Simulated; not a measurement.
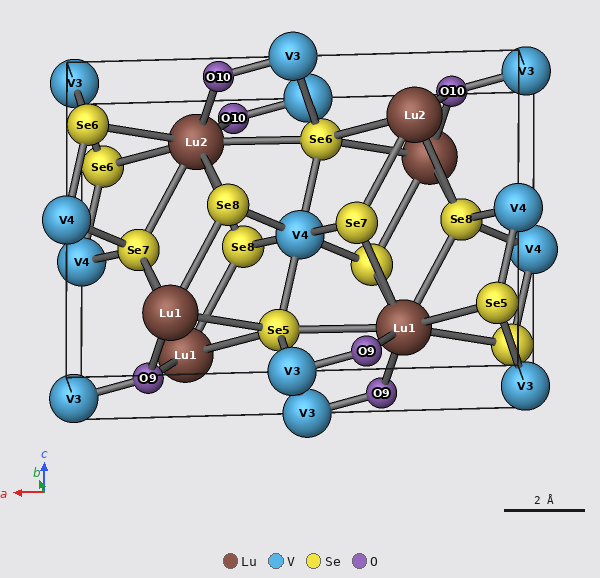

The input geometry (ball-and-stick view of the cell 2 times as large as that of the calculation, set on its symmetry axes, seen at an oblique angle; atoms are numbered from 1 in the order of the input). An atom can appear more than once, as a periodic image.

**Run report: LuVSe₂O, geometry relaxation (part 1 of 4)**

- system: LuVSe₂O (C2/m, 10 atoms in the cell)
- method: DFT PBEsol+U, scalar-relativistic, plane waves, PAW, Ueff = 3 eV on V d, spin-polarised

The structure derives from an entry of the Crystallography Open Database. It belongs to a series of runs on one base structure; here: La -> Lu on all its sites, cell and atoms relaxed. Figures and captions count atoms from 1; the log counts them from 0 in places.

### Input
```yaml
crystal:
  lattice:
    - [5.6934247307, -1.9028703778, 0.0164208088]
    - [5.6934247307, 1.9028703778, 0.0164208088]
    - [-0.0037902185, 0.0, 8.2264832258]
  atoms:
    - { symbol: Lu, position: [0.2301932468, 0.2301932468, 0.1964501238] }
    - { symbol: Lu, position: [0.7698067532, 0.7698067532, 0.8035498762] }
    - { symbol: V, position: [0.5, 0.5, 0.0], spin: 1.64 }
    - { symbol: V, position: [0.0, 0.0, 0.5], spin: 2.05 }
    - { symbol: Se, position: [0.9535202599, 0.9535202599, 0.1993034054] }
    - { symbol: Se, position: [0.0464797401, 0.0464797401, 0.8006965946] }
    - { symbol: Se, position: [0.6425302114, 0.6425302114, 0.4658037902] }
    - { symbol: Se, position: [0.3574697886, 0.3574697886, 0.5341962098] }
    - { symbol: O, position: [0.6647241581, 0.6647241581, 0.0579433786] }
    - { symbol: O, position: [0.3352758419, 0.3352758419, 0.9420566214] }
basis:
  ecutwfc: 420
kpoints:
  mp_grid: { grid: [6, 6, 4] }
hamiltonian:
  xc: pbesol
  hubbard: { sites: [{ species: V, l: d, u_eff: 3.0 }] }
scf:
  occupations: { method: gaussian, width: 0.1 }
output:
  forces: true
  stress: true
  eigenvalues: true
  populations: true
magnetization:
  spin_polarized: true
relax:
  adjacent_minimum: "off"
  f_tol: 0.05
  max_steps: 50
  cell: { stress_tol: 0.5 }
```

Launch command:
```bash
dft run input.yaml --threads 8 --pin off --max-ram 14336MiB --backend cpu --events-out ev --progress --plain --runs-dir out
```

### The program's output
```
Lu: projections on atomic orbitals take those of the free atom [Kr 4d10] 4f14 5s2 5p6 5d1 6s2, of charge +0.00 (hamiltonian.pseudopotentials.projection_atoms); the dataset's partial waves leave at most 5.1e-5 of an orbital's norm unspanned inside its sphere
V: projections on atomic orbitals take those of the free atom [Ne] 3s2 3p6 3d3 4s2, of charge +0.00 (hamiltonian.pseudopotentials.projection_atoms); the dataset's partial waves leave at most 5.8e-7 of an orbital's norm unspanned inside its sphere
Se: projections on atomic orbitals take those of the free atom [Ar] 3d10 4s2 4p4, of charge +0.00 (hamiltonian.pseudopotentials.projection_atoms); the dataset's partial waves leave at most 2.3e-6 of an orbital's norm unspanned inside its sphere
O: projections on atomic orbitals take those of the free atom [He] 2s2 2p4, of charge +0.00 (hamiltonian.pseudopotentials.projection_atoms); the dataset's partial waves leave at most 1.9e-8 of an orbital's norm unspanned inside its sphere
Engine: dft, x86_64-unknown-linux-gnu
Pseudopotentials: kind: paw
Pseudopotential: Lu, paw, valence charge 25, recommended cutoff 420 eV (normal), Lu.paw
Pseudopotential: V, paw, valence charge 13, recommended cutoff 420 eV (normal), V.paw
Pseudopotential: Se, paw, valence charge 16, recommended cutoff 420 eV (normal), Se.paw
Pseudopotential: O, paw, valence charge 6, recommended cutoff 420 eV (normal), O.paw
Functional definition: PBEsol
  exchange = pbesol_x
  correlation = pbesol_c
Crystal: 10 atoms, lattice volume = 178.249 Å³
Basis set: ecut = 420 eV, 3491 PW (Γ), exchange–correlation on 90×90×120 points (8 copies of the dense FFT grid, shifted against one another)
Bands: 94, of which v1, the nominal top of the filled ones, is band 76 counted from 1 (75 counted from 0)
Symmetry: 4 space group operations
Space group: C2/m (ITA 12), of the structure as read, at distance tolerance 5.6e-5 Å
Magnetic group: BNS 12.58 (UNI 65), of the structure as read, at distance tolerance 5.6e-5 Å
k-points: 47 of 144
Non-local potential: Lu, projectors of the file, l = 0: 3, l = 1: 2, l = 2: 2, l = 3: 3
Non-local potential: V, projectors of the file, l = 0: 3, l = 1: 2, l = 2: 3, l = 3: 1
Non-local potential: Se, projectors of the file, l = 0: 2, l = 1: 2, l = 2: 3, l = 3: 1
Non-local potential: O, projectors of the file, l = 0: 2, l = 1: 2, l = 2: 1
PAW form: soft (Blöchl's): semilocal exchange-correlation on the pseudo side does not see the compensation charge
PAW frozen core: Lu, regenerated for the run's functional, and the local potential with it (the file was generated under x = pbe(κ = 0.804, μ = 0.2195149727645171), c = pbe(β = 0.06672455060314922))
PAW frozen core: V, regenerated for the run's functional, and the local potential with it (the file was generated under x = pbe(κ = 0.804, μ = 0.2195149727645171), c = pbe(β = 0.06672455060314922))
PAW frozen core: Se, regenerated for the run's functional, and the local potential with it (the file was generated under x = pbe(κ = 0.804, μ = 0.2195149727645171), c = pbe(β = 0.06672455060314922))
PAW frozen core: O, regenerated for the run's functional, and the local potential with it (the file was generated under x = pbe(κ = 0.804, μ = 0.2195149727645171), c = pbe(β = 0.06672455060314922))
PAW one-centre angular grid: Lu, 590 points (default); XC on 64 Gauss nodes
PAW one-centre angular grid: V, 590 points (default); XC on 64 Gauss nodes
PAW one-centre angular grid: Se, 590 points (default); XC on 64 Gauss nodes
PAW one-centre angular grid: O, 110 points (default); XC on 64 Gauss nodes
Initial density: superposition of atomic densities (chi_scale 0.1, normalization cell, long waves kept (reshape's long-wave potential 0.44 eV rms))
Starting moments: Σ|m| = 3.69 μB on 2 of 10 sites
Initial wavefunctions: pseudopotential atomic-orbital guess
Functional: x = pbesol(κ = 0.804, μ = 0.12345679012345678), c = pbesol(β = 0.046)
SCF iter   1: F=—  HF=-57826.033273 eV  |F-HF|=—  |Δ(HF+E_count)|=         —  Δρ=1.01e-1 (↑1.01e-1 ↓4.80e-2)  dr2=8.35e1  dr2_m=2.01e0  M=3.641 μB ∫|m|=4.527 μB  β_m=0.30  ethr=3.10e-3  ⟨swp⟩=5.7  Hψ=35125  notcnv=0  defer=5
preconditioner: auto → Kerker (q_TF=auto, 2.657 Å⁻¹)  [metal: Δε(μ)=0.008 eV  Ē_g=9.571 eV  σ=0.100 eV  W_gap=0.04  n_scr=58 (ndim 8)  ℏωp=24.9 eV  f_vac=0.000  D(μ)=2.76/eV (n_scr^D=10)]
spin=Collinear: Kerker preconditioning applied to the charge; magnetization (m = ρ↑ − ρ↓) channel mixes plain (no charge-response kernel on spin).
SCF iter   2: F=—  HF=-57820.676243 eV  |F-HF|=—  |Δ(HF+E_count)|=    5.36e0  Δρ=3.85e-2 (↑3.85e-2 ↓2.48e-2)  dr2=8.30e0  dr2_m=4.20e-1  M=4.046 μB ∫|m|=5.050 μB  β_m=1.00  ethr=3.10e-3  ⟨swp⟩=4.1  Hψ=19447  notcnv=0  defer=918
SCF iter   3: F=—  HF=-57820.315305 eV  |F-HF|=—  |Δ(HF+E_count)|=   3.61e-1  Δρ=2.89e-2 (↑2.89e-2 ↓1.63e-2)  dr2=9.77e0  dr2_m=2.70e-1  M=4.031 μB ∫|m|=5.127 μB  β_m=0.30  ethr=3.10e-3  ⟨swp⟩=3.3  Hψ=13247  notcnv=0  defer=997
SCF iter   4: F=—  HF=-57819.678730 eV  |F-HF|=—  |Δ(HF+E_count)|=   6.37e-1  Δρ=1.57e-2 (↑1.57e-2 ↓1.03e-2)  dr2=1.89e0  dr2_m=3.62e-2  M=4.086 μB ∫|m|=5.205 μB  β_m=0.30  ethr=3.10e-3  ⟨swp⟩=4.4  Hψ=15258  notcnv=0  defer=1032
SCF iter   5: F=—  HF=-57819.467157 eV  |F-HF|=—  |Δ(HF+E_count)|=   2.12e-1  Δρ=7.79e-3 (↑7.79e-3 ↓6.31e-3)  dr2=5.75e-1  dr2_m=1.50e-2  M=4.154 μB ∫|m|=5.209 μB  β_m=1.00  ethr=1.24e-3  ⟨swp⟩=3.9  Hψ=18429  notcnv=0  defer=1031
SCF iter   6: F=—  HF=-57819.508727 eV  |F-HF|=—  |Δ(HF+E_count)|=   4.16e-2  Δρ=4.70e-3 (↑4.70e-3 ↓4.05e-3)  dr2=3.87e-1  dr2_m=1.52e-3  M=4.187 μB ∫|m|=5.236 μB  β_m=0.30  ethr=3.78e-4  ⟨swp⟩=3.3  Hψ=16784  notcnv=0  defer=1010
SCF iter   7: F=—  HF=-57819.522788 eV  |F-HF|=—  |Δ(HF+E_count)|=   1.41e-2  Δρ=1.10e-2 (↑1.10e-2 ↓3.64e-3)  dr2=4.44e-1  dr2_m=5.45e-2  M=4.334 μB ∫|m|=5.278 μB  β_m=0.30  ethr=2.55e-4  ⟨swp⟩=3.9  Hψ=17113  notcnv=0  defer=1010
SCF iter   8: F=—  HF=-57819.541910 eV  |F-HF|=—  |Δ(HF+E_count)|=   1.91e-2  Δρ=5.32e-3 (↑5.32e-3 ↓2.22e-3)  dr2=1.73e-1  dr2_m=8.56e-3  M=4.304 μB ∫|m|=5.259 μB  β_m=0.30  ethr=2.55e-4  ⟨swp⟩=3.2  Hψ=13219  notcnv=0  defer=977
SCF iter   9: F=—  HF=-57819.560538 eV  |F-HF|=—  |Δ(HF+E_count)|=   1.86e-2  Δρ=4.80e-3 (↑4.80e-3 ↓1.93e-3)  dr2=6.84e-2  dr2_m=1.41e-2  M=4.376 μB ∫|m|=5.298 μB  β_m=0.30  ethr=1.14e-4  ⟨swp⟩=2.2  Hψ=12668  notcnv=0  defer=977
SCF iter  10: F=—  HF=-57819.580176 eV  |F-HF|=—  |Δ(HF+E_count)|=   1.96e-2  Δρ=3.15e-3 (↑3.15e-3 ↓1.20e-3)  dr2=2.31e-2  dr2_m=6.24e-3  M=4.372 μB ∫|m|=5.294 μB  β_m=0.30  ethr=4.50e-5  ⟨swp⟩=2.2  Hψ=15394  notcnv=0  defer=977
SCF iter  11: F=—  HF=-57819.589701 eV  |F-HF|=—  |Δ(HF+E_count)|=   9.52e-3  Δρ=1.67e-3 (↑1.67e-3 ↓1.13e-3)  dr2=1.21e-2  dr2_m=1.47e-3  M=4.363 μB ∫|m|=5.280 μB  β_m=1.00  ethr=1.52e-5  ⟨swp⟩=2.1  Hψ=12428  notcnv=0  defer=978
SCF iter  12: F=—  HF=-57819.598028 eV  |F-HF|=—  |Δ(HF+E_count)|=   8.33e-3  Δρ=5.53e-3 (↑5.53e-3 ↓5.70e-4)  dr2=1.09e-1  dr2_m=1.45e-2  M=4.393 μB ∫|m|=5.309 μB  β_m=0.30  ethr=7.97e-6  ⟨swp⟩=2.1  Hψ=14392  notcnv=0  defer=975
SCF iter  13: F=—  HF=-57819.607035 eV  |F-HF|=—  |Δ(HF+E_count)|=   9.01e-3  Δρ=5.57e-3 (↑5.57e-3 ↓6.75e-4)  dr2=9.96e-2  dr2_m=1.36e-2  M=4.392 μB ∫|m|=5.315 μB  β_m=0.30  ethr=7.97e-6  ⟨swp⟩=2.1  Hψ=11780  notcnv=0  defer=961
SCF iter  14: F=—  HF=-57819.649390 eV  |F-HF|=—  |Δ(HF+E_count)|=   4.24e-2  Δρ=1.27e-2 (↑1.27e-2 ↓3.52e-3)  dr2=7.44e-1  dr2_m=4.90e-2  M=4.303 μB ∫|m|=5.237 μB  β_m=0.30  ethr=7.97e-6  ⟨swp⟩=3.7  Hψ=18263  notcnv=0  defer=958
SCF iter  15: F=—  HF=-57819.621929 eV  |F-HF|=—  |Δ(HF+E_count)|=   2.75e-2  Δρ=5.82e-3 (↑5.82e-3 ↓1.43e-3)  dr2=7.54e-2  dr2_m=1.38e-2  M=4.377 μB ∫|m|=5.269 μB  β_m=0.30  ethr=7.97e-6  ⟨swp⟩=3.2  Hψ=20941  notcnv=0  defer=960
Mixer restart at iter 15: flushing history
spin-set hold released at iteration 15 (site moments' squared step at or under half its running peak, from the soft ceiling on): the magnetisation degrees of freedom join the quasi-Newton model from the next iteration; the mixer history was flushed
SCF iter  16: F=—  HF=-57821.057658 eV  |F-HF|=—  |Δ(HF+E_count)|=         —  Δρ=2.35e-2 (↑2.35e-2 ↓5.65e-3)  dr2=3.87e-1  dr2_m=2.91e-1  M=4.156 μB ∫|m|=5.034 μB  β_m=1.00  ethr=7.97e-6  ⟨swp⟩=2.3  Hψ=16143  notcnv=0  defer=955
Mixer restart at iter 16: flushing history
SCF iter  17: F=—  HF=-57820.199995 eV  |F-HF|=—  |Δ(HF+E_count)|=   8.58e-1  Δρ=7.66e-3 (↑7.66e-3 ↓3.37e-3)  dr2=4.73e-1  dr2_m=1.25e-2  M=4.072 μB ∫|m|=4.874 μB  β_m=0.30  ethr=3.29e-5  ⟨swp⟩=4.2  Hψ=18123  notcnv=0  defer=971
SCF iter  18: F=—  HF=-57820.166663 eV  |F-HF|=—  |Δ(HF+E_count)|=   3.33e-2  Δρ=3.76e-3 (↑3.76e-3 ↓1.98e-3)  dr2=1.68e-1  dr2_m=3.14e-3  M=4.085 μB ∫|m|=4.888 μB  β_m=0.42  ethr=3.29e-5  ⟨swp⟩=2.6  Hψ=16428  notcnv=0  defer=1015
SCF iter  19: F=—  HF=-57820.151510 eV  |F-HF|=—  |Δ(HF+E_count)|=   1.52e-2  Δρ=1.94e-3 (↑1.94e-3 ↓1.15e-3)  dr2=6.40e-2  dr2_m=7.89e-4  M=4.085 μB ∫|m|=4.873 μB  β_m=0.60  ethr=3.29e-5  ⟨swp⟩=2.5  Hψ=12953  notcnv=0  defer=1018
Mixer restart at iter 19: flushing history
SCF iter  20: F=—  HF=-57818.440812 eV  |F-HF|=—  |Δ(HF+E_count)|=         —  Δρ=1.11e-3 (↑1.11e-3 ↓6.11e-4)  dr2=1.72e-2  dr2_m=5.52e-4  M=4.074 μB ∫|m|=4.829 μB  β_m=1.00  ethr=3.29e-5  ⟨swp⟩=3.7  Hψ=15769  notcnv=0  defer=1027
Mixer restart at iter 20: flushing history
SCF iter  21: F=—  HF=-57820.144691 eV  |F-HF|=—  |Δ(HF+E_count)|=    1.70e0  Δρ=1.50e-3 (↑1.50e-3 ↓6.95e-4)  dr2=1.41e-2  dr2_m=4.06e-4  M=4.077 μB ∫|m|=4.832 μB  β_m=0.60  ethr=3.29e-5  ⟨swp⟩=2.3  Hψ=12726  notcnv=0  defer=1080
SCF iter  22: F=—  HF=-57820.143397 eV  |F-HF|=—  |Δ(HF+E_count)|=   1.29e-3  Δρ=8.98e-4 (↑8.98e-4 ↓4.22e-4)  dr2=7.23e-3  dr2_m=1.75e-4  M=4.070 μB ∫|m|=4.820 μB  β_m=0.51  ethr=9.25e-6  ⟨swp⟩=2.8  Hψ=16283  notcnv=0  defer=1073
SCF iter  23: F=—  HF=-57822.711097 eV  |F-HF|=—  |Δ(HF+E_count)|=         —  Δρ=3.44e-2 (↑3.44e-2 ↓1.13e-3)  dr2=5.51e-1  dr2_m=5.00e-1  M=4.071 μB ∫|m|=4.819 μB  β_m=1.00  ethr=4.76e-6  ⟨swp⟩=2.0  Hψ=12298  notcnv=0  defer=1067
Mixer restart at iter 23: flushing history
SCF iter  24: F=—  HF=-57820.114449 eV  |F-HF|=—  |Δ(HF+E_count)|=    2.60e0  Δρ=3.56e-3 (↑3.56e-3 ↓1.77e-3)  dr2=3.14e-2  dr2_m=2.67e-3  M=4.071 μB ∫|m|=4.820 μB  β_m=0.51  ethr=3.29e-5  ⟨swp⟩=3.8  Hψ=21188  notcnv=0  defer=1082
SCF iter  25: F=—  HF=-57820.113116 eV  |F-HF|=—  |Δ(HF+E_count)|=   1.33e-3  Δρ=2.08e-3 (↑2.08e-3 ↓1.19e-3)  dr2=1.42e-2  dr2_m=7.19e-4  M=4.071 μB ∫|m|=4.820 μB  β_m=0.75  ethr=2.07e-5  ⟨swp⟩=1.4  Hψ=9360  notcnv=0  defer=1068
SCF iter  26: F=—  HF=-57822.722182 eV  |F-HF|=—  |Δ(HF+E_count)|=         —  Δρ=3.45e-2 (↑3.45e-2 ↓1.27e-3)  dr2=5.46e-1  dr2_m=5.05e-1  M=4.073 μB ∫|m|=4.822 μB  β_m=1.00  ethr=9.36e-6  ⟨swp⟩=2.0  Hψ=15138  notcnv=0  defer=1068
Mixer restart at iter 26: flushing history
SCF iter  27: F=—  HF=-57820.150107 eV  |F-HF|=—  |Δ(HF+E_count)|=    2.57e0  Δρ=3.55e-3 (↑3.55e-3 ↓1.87e-3)  dr2=3.18e-2  dr2_m=2.62e-3  M=4.072 μB ∫|m|=4.831 μB  β_m=0.75  ethr=3.29e-5  ⟨swp⟩=3.7  Hψ=22604  notcnv=0  defer=1074
SCF iter  28: F=—  HF=-57820.156761 eV  |F-HF|=—  |Δ(HF+E_count)|=   6.65e-3  Δρ=1.79e-3 (↑1.79e-3 ↓1.42e-3)  dr2=1.35e-2  dr2_m=2.57e-4  M=4.071 μB ∫|m|=4.827 μB  β_m=0.62  ethr=2.09e-5  ⟨swp⟩=3.0  Hψ=19170  notcnv=0  defer=1061
SCF iter  29: F=—  HF=-57822.700900 eV  |F-HF|=—  |Δ(HF+E_count)|=         —  Δρ=3.35e-2 (↑3.35e-2 ↓1.56e-3)  dr2=4.82e-1  dr2_m=4.84e-1  M=4.071 μB ∫|m|=4.820 μB  β_m=1.00  ethr=8.87e-6  ⟨swp⟩=3.0  Hψ=18232  notcnv=0  defer=1061
Mixer restart at iter 29: flushing history
SCF iter  30: F=—  HF=-57820.118808 eV  |F-HF|=—  |Δ(HF+E_count)|=    2.58e0  Δρ=3.45e-3 (↑3.45e-3 ↓1.71e-3)  dr2=2.68e-2  dr2_m=2.67e-3  M=4.071 μB ∫|m|=4.821 μB  β_m=0.62  ethr=3.29e-5  ⟨swp⟩=3.5  Hψ=23301  notcnv=0  defer=1062
SCF iter  31: F=—  HF=-57820.118822 eV  |F-HF|=—  |Δ(HF+E_count)|=   1.34e-5  Δρ=1.83e-3 (↑1.83e-3 ↓1.23e-3)  dr2=1.12e-2  dr2_m=5.24e-4  M=4.071 μB ∫|m|=4.819 μB  β_m=0.54  ethr=1.76e-5  ⟨swp⟩=3.0  Hψ=16821  notcnv=0  defer=1058
SCF iter  32: F=—  HF=-57820.112713 eV  |F-HF|=—  |Δ(HF+E_count)|=   6.11e-3  Δρ=1.27e-3 (↑1.27e-3 ↓7.48e-4)  dr2=5.39e-3  dr2_m=2.71e-4  M=4.071 μB ∫|m|=4.819 μB  β_m=0.62  ethr=7.35e-6  ⟨swp⟩=3.0  Hψ=18622  notcnv=0  defer=1058
SCF iter  33: F=—  HF=-57820.111815 eV  |F-HF|=—  |Δ(HF+E_count)|=   8.99e-4  Δρ=4.33e-4 (↑4.33e-4 ↓3.02e-4)  dr2=1.04e-3  dr2_m=1.95e-5  M=4.072 μB ∫|m|=4.817 μB  β_m=0.67  ethr=3.54e-6  ⟨swp⟩=2.1  Hψ=14943  notcnv=0  defer=1063
SCF iter  34: F=—  HF=-57820.111664 eV  |F-HF|=—  |Δ(HF+E_count)|=   1.50e-4  Δρ=1.35e-4 (↑1.35e-4 ↓1.32e-4)  dr2=1.61e-4  dr2_m=2.67e-6  M=4.072 μB ∫|m|=4.817 μB  β_m=0.72  ethr=6.85e-7  ⟨swp⟩=2.0  Hψ=14786  notcnv=0  defer=1063
SCF iter  35: F=—  HF=-57820.111655 eV  |F-HF|=—  |Δ(HF+E_count)|=   9.14e-6  Δρ=6.39e-5 (↑6.39e-5 ↓3.41e-5)  dr2=1.89e-5  dr2_m=1.23e-6  M=4.072 μB ∫|m|=4.817 μB  β_m=0.86  ethr=1.06e-7  ⟨swp⟩=2.1  Hψ=13733  notcnv=0  defer=1063
SCF iter  36: F=—  HF=-57820.111665 eV  |F-HF|=—  |Δ(HF+E_count)|=   1.03e-5  Δρ=5.03e-5 (↑5.03e-5 ↓1.80e-5)  dr2=4.57e-6  dr2_m=8.24e-7  M=4.072 μB ∫|m|=4.817 μB  β_m=0.93  ethr=1.24e-8  ⟨swp⟩=2.8  Hψ=15824  notcnv=0  defer=1063
```

The PBEsol+U cell relaxation behind this (10 atoms in its input) needed 2.5 min of wall time on 8 threads of Intel Xeon 6975P-C (Granite Rapids), with a peak memory of 2.6 GiB. The host was shared, so the time is rough. The program was a development build.
